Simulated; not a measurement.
# CaSe (Fm-3m): thermal expansion from first principles, part 4 of 4

Aim: the lattice, expansion, heat capacity and bulk modulus of CaSe as it warms.

Experimental results on record:
- heat capacity C_P per formula unit 48.1 J/mol/K near room temperature (given in “High-Throughput Prediction of Finite-Temperature Properties using the Quasi-Harmonic Approximation”, 2016, arXiv:1603.06924)

DFT LDA, scalar-relativistic, plane waves, PAW.

So far, isothermal bulk modulus at 298 K (GPa): step 5 (phonons on strained cells, cutoff 487.2 eV, k-mesh 8×8×8) 53.8; step 6 (the quasi-harmonic study, k-mesh 4×4×4, q-mesh 4×4×4) 53.8; step 8 (phonons on strained cells, cutoff 320 eV, q-mesh 4×4×4) 53.9; step 9 (phonons on strained cells, cutoff 487.2 eV, k-mesh 8×8×8 (run 2)) 53.8. Also principal linear expansion coefficients at 298 K (× 1e-6/K): step 5 14.5; step 6 14.5. The relaxed cell has a = 5.791 Å (conventional setting).

The database entry behind the starting cell differs from later determinations by our own check (0.1 to 0.3 % short, probably kX units), so it need not match the best structure at ambient conditions.

## Step 10: Side by side

Times are for 4 threads of Arm Neoverse V1, shared host. The series side by side:

```
no.  functional  cutoff (eV)  k-mesh  q-mesh  method  pressure (GPa)  volume expansion coefficient at 298 K (1e-6/K)  C_P at 298 K (J/mol-atom/K)  isothermal bulk modulus at 298 K (GPa)     time  memory (GiB)
  1         lda        487.2   8×8×8   2×2×2    dfpt               0                                           43.57                        24.17                                   53.84    2 min           0.7
  2         lda        487.2   4×4×4   4×4×4    dfpt               0                                           43.45                        24.21                                   53.83  2.3 min          0.54
  3         lda          320   8×8×8   4×4×4    dfpt               0                                           43.61                        24.18                                   53.85  5.9 min           1.0
  4         lda        487.2   8×8×8   2×2×2      fd               0                                           43.57                        24.17                                   53.84  2.4 min          0.68
```

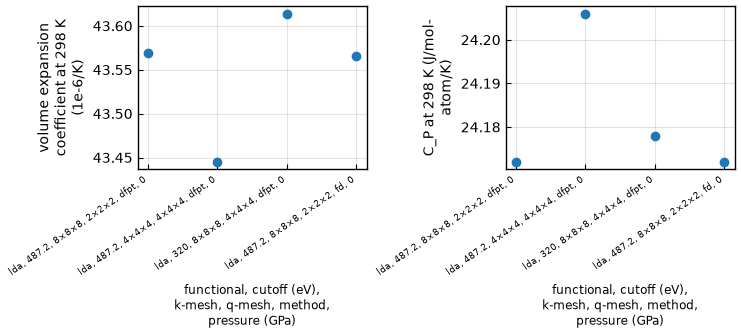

The series as plots.

The runs together, line volume. The expansion coefficient, volume by temperature; values in 1e-6/K:

```
temperature (K)  lda, 487.2, 8×8×8, 2×2×2, dfpt, 0  lda, 487.2, 4×4×4, 4×4×4, dfpt, 0  lda, 320, 8×8×8, 4×4×4, dfpt, 0  lda, 487.2, 8×8×8, 2×2×2, fd, 0
              0                                  0                                  0                                0                                0
             50                               10.1                               10.1                             9.87                             10.1
            100                               27.6                               27.6                             27.5                             27.6
            150                               35.8                               35.7                             35.8                             35.8
            200                               39.8                               39.6                             39.8                             39.8
            250                               42.1                               41.9                             42.1                             42.1
            298                               43.6                               43.4                             43.6                             43.6
            300                               43.6                               43.5                             43.7                             43.6
            350                               44.8                               44.7                             44.9                             44.8
            400                               45.8                               45.7                             45.9                             45.8
            450                               46.7                               46.6                             46.8                             46.7
            500                               47.5                               47.5                             47.7                             47.5
            550                               48.3                               48.4                             48.5                             48.3
            600                               49.1                               49.2                             49.4                             49.1
            650                               49.9                               50.0                             50.2                             49.9
            700                               50.7                               50.9                             51.0                             50.7
            750                               51.5                               51.8                             51.9                             51.5
            800                               52.3                               52.6                             52.8                             52.3
```

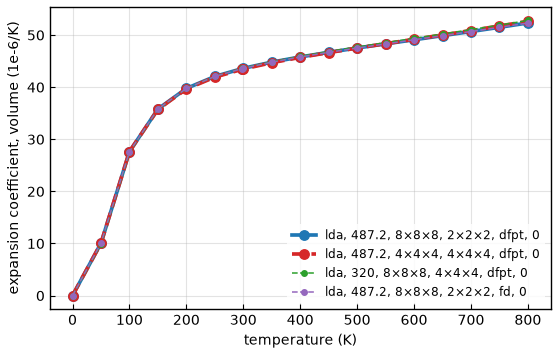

Expansion coefficient, volume against temperature.

The runs together, line C_P. Table of heat capacity, C_P by temperature; values in J/mol-atom/K:

```
temperature (K)  lda, 487.2, 8×8×8, 2×2×2, dfpt, 0  lda, 487.2, 4×4×4, 4×4×4, dfpt, 0  lda, 320, 8×8×8, 4×4×4, dfpt, 0  lda, 487.2, 8×8×8, 2×2×2, fd, 0
              0                                  0                                  0                                0                                0
             50                               7.22                               7.36                             7.19                             7.22
            100                               16.7                               16.8                             16.7                             16.7
            150                               20.7                               20.8                             20.7                             20.7
            200                               22.6                               22.7                             22.6                             22.6
            250                               23.6                               23.6                             23.6                             23.6
            298                               24.2                               24.2                             24.2                             24.2
            300                               24.2                               24.2                             24.2                             24.2
            350                               24.6                               24.6                             24.6                             24.6
            400                               24.9                               24.9                             24.9                             24.9
            450                               25.2                               25.2                             25.2                             25.2
            500                               25.4                               25.4                             25.4                             25.4
            550                               25.6                               25.6                             25.6                             25.6
            600                               25.7                               25.7                             25.7                             25.7
            650                               25.9                               25.9                             25.9                             25.9
            700                               26.1                               26.1                             26.1                             26.1
            750                               26.2                               26.2                             26.2                             26.2
            800                               26.4                               26.4                             26.4                             26.4
```

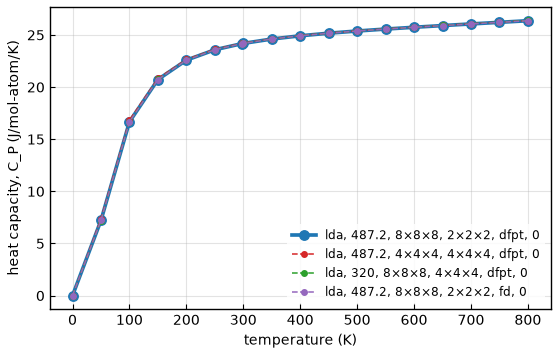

Heat capacity, C_P, plotted against temperature.

## Step 11: Summary of results

```yaml
settings_of_these_figures: LDA, 487.2 eV, k 4×4×4, q 4×4×4
volume_expansion_coefficient_at_298_k: 43.45 1e-6/K
c_p_at_298_k: 24.21 J/mol-atom/K
entropy_at_298_k: 34.84 J/mol-atom/K
isothermal_bulk_modulus_at_298_k: 53.83 GPa
grueneisen_parameter_at_298_k: 1.464
volume_at_298_k: 24.69 Å³/atom
principal_linear_expansion_coefficients_at_298_k: 14.48, 14.48, 14.48 1e-6/K
```

**Reading.** Near room temperature CaSe expands by 43.4 × 10⁻⁶/K in volume by LDA, with C_P = 24.2 J/(mol K) per mole of atoms and B_T = 53.8 GPa. C_P at room temperature is 97 % of the classical 3R an atom. A measured heat capacity per formula unit near room temperature is 48.1 J/mol/K (arXiv:1603.06924); the calculated 48.4 J/mol/K differs by +1 %. Changing the q-mesh, k-mesh, cutoff and phonon method moves the volume expansion at 298 K between 43.4 and 43.6 × 10⁻⁶/K, while the CPU time spans a factor of 3.1. The PAW files were made for PBE and are used here under another functional, for which the program regenerates the frozen cores. The cell of these runs is 6 % smaller in volume than the database cell; frequencies and all that rests on them shift with it.

[Logs are printed without paths, hosts, clocks, repeated set-up lines and the standing remarks that a program may print on its own settings, such as how far it seeks lower states.]

[Hosts, paths, dates, database ids (printed as entryN), source tags and the programs' standing remarks are cut or masked in the printed files.]

[A step with changed settings may run another functional than the one named; its input shows which.]
